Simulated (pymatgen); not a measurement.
# X-ray and neutron powder patterns of MnO₂

MnO₂, orthorhombic, space group Pnnm (No. 58), a = 4.331 Å, b = 4.462 Å and c = 2.862 Å (computed by DFT). Both patterns were computed from this one structure by kinematic theory, for Mo Kα₁ radiation (0.7093 Å) and neutrons of 1.909 Å (nuclear scattering alone). The axis d doesn’t depend on the wavelength, so lines of the same planes stand at the same place.

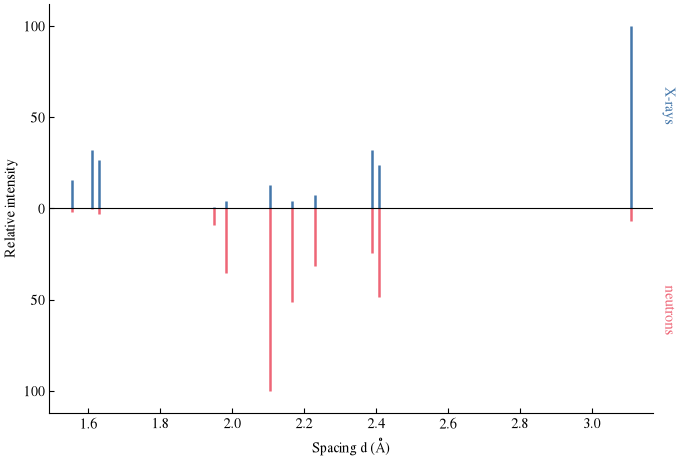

In the range that both cover, (110) (d = 3.108 Å) is the strongest line with X-rays and (111) (d = 2.105 Å) with neutrons. (111) goes from 13 % with X-rays to 100 % with neutrons. (110) goes from 100 % with X-rays to 7 % with neutrons. X-rays scatter from electrons, so Mn with 25 of them outweighs O with 8, and the atoms' scattering falls off towards small d. Neutrons scatter from nuclei, without such a fall-off, and with scattering lengths that have nothing to do with the number of electrons: −3.7 fm for Mn and 5.8 fm for O. The negative sign of Mn means a phase opposite to that of the other nuclei. The X-ray pattern was computed with B factors of 1.0 to 1.6 Å², the neutron pattern with the atoms at rest. Both patterns are scaled to their strongest line in the range shown; lines under about 0.5 % are missing. The structure is taken as given: this run doesn't tell whether it is the form that the compound takes at room conditions.

Run times and hardware (pymatgen, MnO2), all on 1 thread of Intel Xeon 6975P-C (Granite Rapids), shared host:

| run | wall time |
| --- | --- |
| X-ray powder pattern | 2.4 s |
| neutron powder pattern | 2.1 s |
